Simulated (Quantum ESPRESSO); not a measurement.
# The crystal structure of LaPtGe

LaPtGe, tetragonal, space group I4₁md (No. 109), with a = 4.205 Å and c = 14.848 Å. This is the relaxed structure, by LDA in Quantum ESPRESSO.

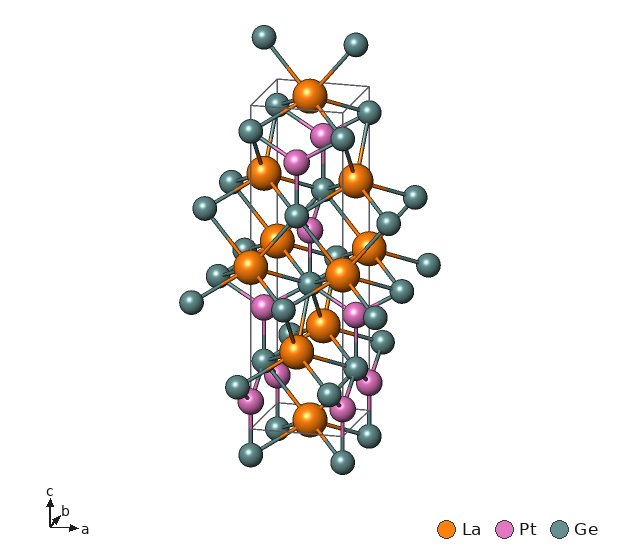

The frame is the conventional cell. Atoms beyond the cell are drawn where they complete the neighbours of those inside.

**How many Ge atoms surround each La, and how are they arranged?** Six Ge, at the corners of a trigonal prism, 3.20–3.29 Å away.

**By how many Ge atoms is Pt surrounded, and in which shape?** Three Ge, in a flat triangle, 2.45–2.46 Å away.

**And seen from Ge: to which atoms is it bound?** To six La and three Pt.

Run time: 8.5 min on 8 MPI ranks of Arm Neoverse V2, shared host (Quantum ESPRESSO's pw.x, cell relaxation, LDA, LaGePt, 6 atoms, k-mesh 6×6×6, cutoff 612.3 eV).

[This study's Quantum ESPRESSO runs used version 7.5.]
